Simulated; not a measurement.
**BNH (doublet): inputs that go wrong**

2 inputs are run for BNH (doublet) as typed; the log has to tell whether the result can be used and what must change.

The runs use an electronic-structure code, Gaussian basis; the settings change from run to run.

**1. The geometry**

The geometry is a PBE0/def2-TZVP stationary point (not a proven minimum) of the parent state, kept for this charge and spin.

3 atoms, charge 0, spin multiplicity 2.

Atoms are counted from 1 here; the program's logs count them from 0.

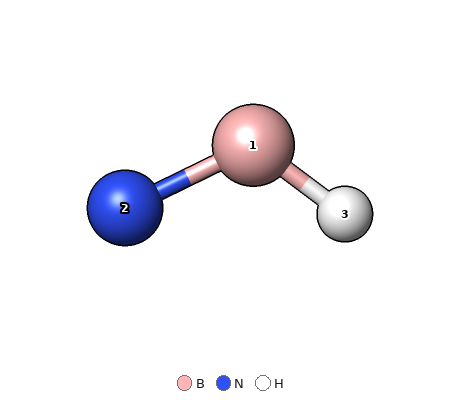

The geometry (boron pink, nitrogen blue, hydrogen white); atoms are numbered from 1 in the order of the file.

**2. Attempt 1**

in.yaml

```yaml
crystal:
  periodic: [false, false, false]
  atoms:
    - {symbol: B, position_ang: [0.000000, -0.185227, 0.772970]}
    - {symbol: N, position_ang: [0.000000, 0.087426, -0.705019]}
    - {symbol: H, position_ang: [0.000000, 0.771807, 1.506451]}
basis:
  gaussian: {orbitals: def2-SVP}
magnetization: {spin_polarized: false, initial_magnetization: 1}
correlation: {active_space: {ras: {orbitals: [4, 1, 26], electrons: 10, max_holes: 2, max_particles: 2}, fixed_orbitals: true}}
output: {forces: true}
```

Command:

```
dft run in.yaml --threads 1 --pin off --events-out ev --progress --plain --max-ram 2393MiB
```

What it wrote:

```text
Functional definition: HF
  name "HF"
  cite "Fock, Z. Phys. 61, 126 (1930) doi:10.1007/BF01340294"
  parent pbe
  exchange = exact_x
  correlation = 0
339 factors; integrals over basis functions are off by at most 1.1e-3 eV
mean field evaluation 1: about -2160.3073 eV, gradient 2.4e1 eV
mean field evaluation 2: about -2160.3085 eV, gradient 2.4e1 eV
mean field evaluation 4: about -2162.5171 eV, gradient 2.7e0 eV
mean field evaluation 8: about -2162.6051 eV, gradient 3.1e-1 eV
mean field evaluation 16: about -2162.6267 eV, gradient 7.3e-1 eV
mean field evaluation 32: about -2162.5363 eV, gradient 1.5e0 eV
mean field evaluation 64: about -2162.6432 eV, gradient 4.6e0 eV
mean field -2162.78363646 eV, -79.4808326526 hartree, gradient 1.8e-6 eV, S^2 0.750000; 7 other end points of the search recorded, 0 dependent functions left out
reference -2162.78363646 eV, -79.4808326526 hartree; 7, 6 occupied and 26, 27 virtual orbitals, 339 factors
Error: 10 electrons in 31 orbitals form no window around the highest filled level of the reference
```

It took 0.33 s on 1 thread of Arm Neoverse V1, shared host.

What is wrong: The run stopped with an error. The electron count of the restricted space is wrong. To mend it, count the correlated electrons again.

**3. Attempt 2**

in.yaml

```yaml
crystal:
  periodic: [false, false, false]
  atoms:
    - {symbol: B, position_ang: [0.000000, -0.185227, 0.772970]}
    - {symbol: N, position_ang: [0.000000, 0.087426, -0.705019]}
    - {symbol: H, position_ang: [0.000000, 0.771807, 1.506451]}
basis:
  gaussian: {orbitals: "6-31G*", fitting: {mean_field: def2-universal-jkfit}}
magnetization: {spin_polarized: false, initial_magnetization: 1}
correlation: {active_space: {window: {electrons: 3, orbitals: 3}, places: [1, 2]}}
```

Launched as before.

What it wrote:

```text
Error: invalid value for `correlation.active_space`: name one of window, places and ras
```

It took 0.03 s on 1 thread of Arm Neoverse V1, shared host.

**Diagnosis.** The run was refused. The active space is defined twice. Cure: keep one definition.

**4. Summary**

```csv
attempt,level,ended,cause,time
1,CISD/def2-SVP,stopped by an error,the electron count of the restricted space is wrong,0.33 s
2,"CASSCF(3,3)/6-31G*",refused,the active space is defined twice,0.03 s
```

1 stopped by an error, 1 refused.
